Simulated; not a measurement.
**Single-point calculation of Ag6SnSb**

Ag6SnSb (8 atoms in the cell), computed with DFT PBEsol, scalar-relativistic, plane waves, PAW, no spin polarisation.

The structure derives from a Materials Project entry. Figures and captions count atoms from 1; the log counts them from 0 in places.

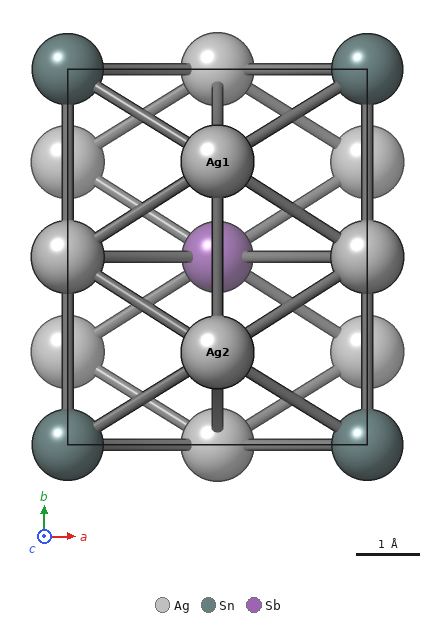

The input geometry (ball-and-stick view of the cell of the calculation, along the c axis; atoms are numbered from 1 in the order of the input).

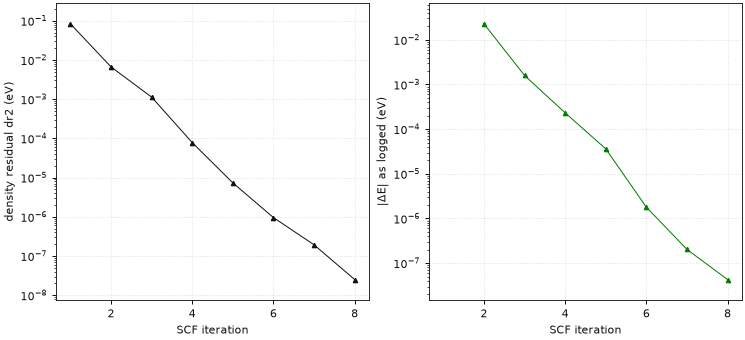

Convergence of the self-consistent field: density residual dr2 and size of the energy change against the SCF iteration. The residual falls at every step.

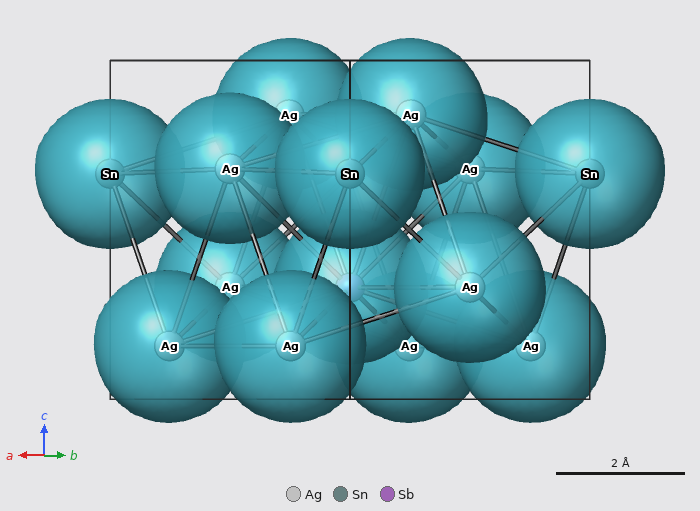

Isosurface of the valence charge density (pseudo) at 0.3 e/Å³ (cyan), seen along [110]. Sticks mark near contacts. The outline is the cell set on symmetry axes. At this value the density breaks into separate islands; it holds about 90 % of the electrons treated as valence (semicore included). It is pinched off along the Ag–Ag (2.93 Å), Ag–Sn (2.97 Å), Ag–Sb (2.99 Å) and Ag–Ag (2.98 Å) contacts. On the grid the lowest density along these lines, outside the cores, is 0.2 e/Å³ (Ag–Ag, 2.93 Å), 0.22 e/Å³ (Ag–Sn, 2.97 Å), 0.22 e/Å³ (Ag–Sb, 2.99 Å) and 0.19 e/Å³ (Ag–Ag, 2.98 Å). The fields are those of the smooth PAW valence density.

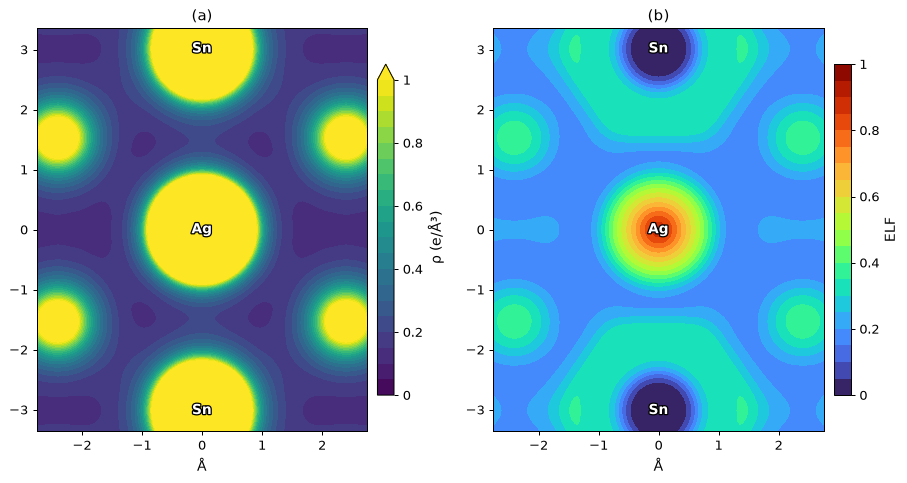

(a) valence electron density; (b) ELF on the (001) plane of the conventional cell. Atoms in the plane: Ag and Sn. Ag–Sn (3.01 Å): the density is about 0.21 e/Å³ at the midpoint; the ELF is about 0.25 at the midpoint; no shared electron pair. Away from the nuclei the density in this plane falls to 0.13 e/Å³ at its lowest. The strong features right at Ag lie inside the PAW spheres (semicore, d or f shells) and say nothing about bonding.

The input that produced these results follows, with the program's output.

Input
```yaml
crystal:
  lattice:
    - [4.80520136, 0.0, 0.0]
    - [0.0, 6.0245677, 0.0]
    - [0.0, 0.0, 5.30286556]
  atoms:
    - { symbol: Ag, position: [0.5, 0.75400161, 0.83981367] }
    - { symbol: Ag, position: [0.5, 0.24599839, 0.83981367] }
    - { symbol: Ag, position: [0.0, 0.75267154, 0.15720149] }
    - { symbol: Ag, position: [0.0, 0.24732846, 0.15720149] }
    - { symbol: Ag, position: [0.0, 0.5, 0.68029678] }
    - { symbol: Ag, position: [0.5, 0.0, 0.33027673] }
    - { symbol: Sn, position: [0.0, 0.0, 0.66571024] }
    - { symbol: Sb, position: [0.5, 0.5, 0.32968493] }
basis:
  ecutwfc: 420
  fft_grid_basis: typed
kpoints:
  mp_grid: { grid: [8, 6, 6] }
hamiltonian:
  xc: pbesol
scf:
  occupations: { method: gaussian, width: 0.05 }
output:
  forces: true
  stress: true
  eigenvalues: true
  bader: true
  write_density: true
  volumetric_format: npy
  elf: true
```

Command:
```bash
dft run input.yaml --threads 2 --pin off --max-ram 4096MiB --backend cpu --events-out ev --progress --plain --runs-dir out
```

What the program printed
```
Engine: dft, x86_64-unknown-linux-gnu
Pseudopotentials: kind: paw
Pseudopotential: Ag, paw, valence charge 19, recommended cutoff 420 eV (normal), Ag.paw
Pseudopotential: Sn, paw, valence charge 14, recommended cutoff 420 eV (normal), Sn.paw
Pseudopotential: Sb, paw, valence charge 15, recommended cutoff 420 eV (normal), Sb.paw
Functional definition: PBEsol
  exchange = pbesol_x
  correlation = pbesol_c
Crystal: 8 atoms, lattice volume = 153.514 Å³
Basis set: ecut = 420 eV, 2969 PW (Γ), exchange–correlation on 72×90×72 points (8 copies of the dense FFT grid, shifted against one another)
Bands: 86, of which v1, the nominal top of the filled ones, is band 72 counted from 1 (71 counted from 0)
Symmetry: 4 space group operations
Space group: Pmm2 (ITA 25), of the structure as read, at distance tolerance 5.4e-5 Å
k-points: 80 of 288 (time reversal used)
Non-local potential: Ag, projectors of the file, l = 0: 3, l = 1: 2, l = 2: 2, l = 3: 1
Non-local potential: Sn, projectors of the file, l = 0: 2, l = 1: 2, l = 2: 2, l = 3: 2
Non-local potential: Sb, projectors of the file, l = 0: 2, l = 1: 2, l = 2: 2, l = 3: 2
PAW form: soft (Blöchl's): semilocal exchange-correlation on the pseudo side does not see the compensation charge
PAW frozen core: Ag, regenerated for the run's functional, and the local potential with it (the file was generated under x = pbe(κ = 0.804, μ = 0.2195149727645171), c = pbe(β = 0.06672455060314922))
PAW frozen core: Sn, regenerated for the run's functional, and the local potential with it (the file was generated under x = pbe(κ = 0.804, μ = 0.2195149727645171), c = pbe(β = 0.06672455060314922))
PAW frozen core: Sb, regenerated for the run's functional, and the local potential with it (the file was generated under x = pbe(κ = 0.804, μ = 0.2195149727645171), c = pbe(β = 0.06672455060314922))
PAW one-centre angular grid: Ag, 590 points (default); XC on 64 Gauss nodes
PAW one-centre angular grid: Sn, 590 points (default); XC on 64 Gauss nodes
PAW one-centre angular grid: Sb, 590 points (default); XC on 64 Gauss nodes
Initial density: superposition of atomic densities (neutral atoms: chi_scale 0, normalization atom), corrected by the library's trained network
Initial wavefunctions: pseudopotential atomic-orbital guess
Functional: x = pbesol(κ = 0.804, μ = 0.12345679012345678), c = pbesol(β = 0.046)
SCF iter   1: F=—  HF=-57491.397260 eV  |F-HF|=—  |Δ(HF+E_count)|=         —  Δρ=7.78e-3  dr2=8.36e-2  ethr=1.77e-3  ⟨swp⟩=6.0  Hψ=25540  notcnv=0  defer=55
preconditioner: auto → Kerker (q_TF=auto, 2.696 Å⁻¹)  [metal: Δε(μ)=0.019 eV  Ē_g=13.846 eV  σ=0.050 eV  W_gap=0.21  n_scr=44 (ndim 8)  ℏωp=29.2 eV  f_vac=0.000  D(μ)=2.90/eV (n_scr^D=18)]
SCF iter   2: F=—  HF=-57491.374489 eV  |F-HF|=—  |Δ(HF+E_count)|=   2.28e-2  Δρ=2.30e-3  dr2=6.66e-3  ethr=5.85e-5  ⟨swp⟩=2.0  Hψ=10945  notcnv=0  defer=619
SCF iter   3: F=—  HF=-57491.372904 eV  |F-HF|=—  |Δ(HF+E_count)|=   1.59e-3  Δρ=9.89e-4  dr2=1.13e-3  ethr=4.66e-6  ⟨swp⟩=2.9  Hψ=11048  notcnv=0  defer=619
SCF iter   4: F=—  HF=-57491.372672 eV  |F-HF|=—  |Δ(HF+E_count)|=   2.32e-4  Δρ=1.75e-4  dr2=7.80e-5  ethr=7.93e-7  ⟨swp⟩=2.0  Hψ=9236  notcnv=0  defer=619
SCF iter   5: F=—  HF=-57491.372636 eV  |F-HF|=—  |Δ(HF+E_count)|=   3.62e-5  Δρ=5.85e-5  dr2=7.33e-6  ethr=5.46e-8  ⟨swp⟩=2.0  Hψ=10062  notcnv=0  defer=619
SCF iter   6: F=—  HF=-57491.372634 eV  |F-HF|=—  |Δ(HF+E_count)|=   1.79e-6  Δρ=2.43e-5  dr2=9.56e-7  ethr=5.12e-9  ⟨swp⟩=2.0  Hψ=9812  notcnv=0  defer=619
SCF iter   7: F=—  HF=-57491.372634 eV  |F-HF|=—  |Δ(HF+E_count)|=   2.03e-7  Δρ=1.00e-5  dr2=1.93e-7  ethr=6.68e-10  ⟨swp⟩=2.0  Hψ=11476  notcnv=0  defer=619
SCF iter   8: F=-57491.372634 eV  HF=-57491.372634 eV  |F-HF|=1.87e-8  |Δ(HF+E_count)|=   4.30e-8  Δρ=2.67e-6  dr2=2.51e-8  ethr=6.99e-11  ⟨swp⟩=9.3  Hψ=29866  notcnv=0
SCF 1 converged in 8 iterations: F = -57491.372634 eV  dr2 = 2.51e-8
  greatest PAW one-centre occupation: 1.001 electrons in one spin orbital (limit 2), on the Ag atom at site 1 (counted from 0), in its partial waves of l = 0
SCF converged after 8 iterations
Free energy (F): -57491.372634 eV
Harris-Foulkes:  -57491.372634 eV  (|F-HF|=1.87e-8)
Internal energy: -57491.369113 eV  (E = F + TS)
E sigma→0 (E₀):  -57491.370873 eV
Entropy (-TS):   -0.003521 eV (-0.440 meV/atom)
Fermi energy:    15.626922 eV
--- Per-component energies (eV) ---
  E_band       = -1730.789666
  E_kinetic    = 3556.395648
  E_local      = -16297.206686  (includes V_loc(G=0)·N_el)
  E_nonlocal   = 831.179582
  E_hartree    = 7548.532955
  E_xc         = -1617.237588
  E_vxc        = -1597.759250  (∫ρ·V_xc dr)
  E_paw        = -31575.059899  (= ΣΔE_a)
  E_vpaw       = -3320.459084  (= ΣTr[D̂ρ^β])
  E_aug_tail   = 0.001780  (compensation charges beyond the density's cutoff)
  E_ewald      = -19940.528034
  E_core_change = 2.553131  (= ΣΔE_core)
  E_smearing   = -0.003521  (= −TS)
  E_closure    = -0.000000  (closes the sum)
  Σ components = -57491.372634   (vs F -57491.372634, Δ=0.00e0)
--- Forces (eV/Å), atoms counted from 1 ---
  atom   1  Ag     0.00000000    -0.00908342    -0.00208194
  atom   2  Ag     0.00000000     0.00908342    -0.00208194
  atom   3  Ag     0.00000000    -0.00090910     0.03188922
  atom   4  Ag    -0.00000000     0.00090910     0.03188922
  atom   5  Ag     0.00000000     0.00000000     0.03442931
  atom   6  Ag    -0.00000000     0.00000000    -0.02533600
  atom   7  Sn    -0.00000000     0.00000000    -0.07939829
  atom   8  Sb    -0.00000000     0.00000000     0.01070113
  max |Σ_I F_I| component: 1.07e-5 eV/Å
--- Stress (GPa, compression-positive) ---
       -3.666641      -0.000000      -0.000000
       -0.000000      -3.455328      -0.000000
       -0.000000      -0.000000      -3.759046
  P = ⅓ Tr σ = -3.6270 GPa (-36.270 kbar)
--- Band table (eV; the first three rows and the last of 80) ---
  k-point 0: bands = ["-76.5456", "-76.5418", "-76.5363", "-76.5274", "-76.5249", "-76.4864", "-40.0919", "-40.0803", "-40.0728", "-40.0626", "-40.0584", "-40.0538", "-40.0502", "-40.0477", "-40.0336", "-40.0307", "-40.0245", "-40.0165", "-40.0149", "-40.0063", "-39.9953", "-39.9873", "-39.9811", "-39.9649", "-13.4840", "-13.4825", "-13.4721", "-13.4711", "-13.4705", "-5.7788", "-5.7712", "-5.7696", "-5.7691", "-5.7662", "4.8190", "6.9048", "9.5479", "9.5541", "9.7042", "9.7141", "9.7818", "9.9155", "9.9728", "10.0590", "10.2008", "10.3630", "10.4750", "10.4873", "10.6187", "10.6775", "10.7400", "10.9100", "10.9339", "11.0220", "11.1757", "11.2943", "11.3237", "11.4116", "11.5314", "11.6660", "11.7088", "11.8045", "11.8091", "11.8193", "12.1396", "12.1532", "12.9885", "13.0877", "13.2842", "14.1865", "15.4191", "15.7652", "16.3886", "17.2965", "17.4118", "18.8575", "19.0998", "19.8621", "19.9179", "20.4688", "20.7098", "21.8952", "22.4068", "23.2778", "23.4438", "23.6414"]
  k-point 1: bands = ["-76.5455", "-76.5418", "-76.5364", "-76.5273", "-76.5249", "-76.4864", "-40.0914", "-40.0805", "-40.0728", "-40.0617", "-40.0589", "-40.0578", "-40.0471", "-40.0463", "-40.0326", "-40.0313", "-40.0245", "-40.0165", "-40.0144", "-40.0083", "-39.9948", "-39.9872", "-39.9807", "-39.9661", "-13.4839", "-13.4826", "-13.4721", "-13.4711", "-13.4705", "-5.7786", "-5.7712", "-5.7695", "-5.7691", "-5.7667", "4.9097", "6.8985", "9.3817", "9.5575", "9.5880", "9.7100", "9.8664", "9.9172", "9.9725", "10.1460", "10.1896", "10.5084", "10.5280", "10.5437", "10.5994", "10.6222", "10.7048", "10.9039", "10.9553", "10.9934", "11.2185", "11.2771", "11.3036", "11.3773", "11.3941", "11.5188", "11.6133", "11.7803", "11.8411", "11.8686", "12.1401", "12.1636", "12.4253", "13.2687", "13.4629", "14.5932", "15.5196", "15.8603", "16.3057", "17.1487", "17.4843", "18.8167", "18.8731", "19.8368", "20.0494", "20.4096", "20.6743", "22.1448", "22.9461", "23.2449", "23.2624", "23.5883"]
  k-point 2: bands = ["-76.5452", "-76.5418", "-76.5367", "-76.5273", "-76.5249", "-76.4865", "-40.0906", "-40.0807", "-40.0727", "-40.0619", "-40.0604", "-40.0601", "-40.0456", "-40.0426", "-40.0312", "-40.0301", "-40.0245", "-40.0165", "-40.0137", "-40.0132", "-39.9938", "-39.9869", "-39.9797", "-39.9686", "-13.4839", "-13.4828", "-13.4721", "-13.4711", "-13.4704", "-5.7783", "-5.7712", "-5.7692", "-5.7691", "-5.7677", "5.1196", "6.8603", "9.1506", "9.4505", "9.6426", "9.6825", "9.8885", "9.9024", "10.0002", "10.1740", "10.1795", "10.3255", "10.5347", "10.5888", "10.6849", "10.7370", "10.7507", "10.8660", "10.9357", "10.9989", "11.0238", "11.2574", "11.2872", "11.3558", "11.3653", "11.4784", "11.4943", "11.5988", "11.8786", "11.9570", "12.0977", "12.2113", "12.4111", "13.2674", "13.8388", "14.3943", "15.0150", "16.1856", "16.6048", "17.2700", "17.6783", "18.8025", "18.9476", "19.0635", "20.3929", "20.6115", "21.4247", "22.0635", "22.3599", "22.7864", "23.0892", "23.6822"]
  k-point 79: bands = ["-76.5434", "-76.5426", "-76.5362", "-76.5270", "-76.5265", "-76.4866", "-40.0821", "-40.0774", "-40.0694", "-40.0692", "-40.0600", "-40.0580", "-40.0483", "-40.0333", "-40.0330", "-40.0284", "-40.0250", "-40.0206", "-40.0135", "-40.0106", "-40.0046", "-39.9888", "-39.9838", "-39.9675", "-13.4830", "-13.4827", "-13.4725", "-13.4714", "-13.4691", "-5.7732", "-5.7729", "-5.7706", "-5.7675", "-5.7660", "5.7092", "7.4238", "9.3356", "9.3825", "9.6940", "9.8575", "9.9002", "9.9849", "10.1828", "10.1858", "10.3105", "10.3760", "10.4376", "10.5862", "10.6733", "10.7056", "10.7810", "10.8150", "10.9217", "10.9279", "10.9904", "11.0089", "11.2326", "11.2337", "11.2438", "11.2719", "11.6115", "11.8653", "11.8966", "11.9169", "12.0519", "12.1021", "12.3660", "12.5841", "12.6048", "12.6703", "12.8101", "12.8551", "19.1343", "19.2366", "19.6689", "20.0476", "20.0971", "21.0445", "21.6084", "21.6352", "22.9041", "23.2212", "23.2745", "23.5453", "23.5572", "24.0099"]
--- Bader charges: 8 sites ---
  site symbol  charge [e]  shift [e]
     0     Ag     -0.0862     0.0000
     1     Ag     -0.0862     0.0000
     2     Ag     -0.0846     0.0000
     3     Ag     -0.0846     0.0000
     4     Ag     -0.0809     0.0000
     5     Ag     -0.0734     0.0000
     6     Sn      0.3468     0.0000
     7     Sb      0.1490     0.0000
  estimated error of the sums over rays = 5.5e-4 e
```

Key numbers

```csv
quantity,value
outcome,converged
space group (tolerance 0.01 Å),Pmm2 (25)
electrons treated,143
free energy,−57491.3726 eV
Fermi energy,15.627 eV
gap on the k-point mesh,none (metallic)
pressure,−3.63 GPa
largest force (length of the vector),0.079 eV/Å
hardware,"2 threads of Intel Xeon (Sapphire Rapids), 176 GiB of memory available, shared host"
wall time,81 s (CPU time 2.6 min)
peak memory,1 GiB
```
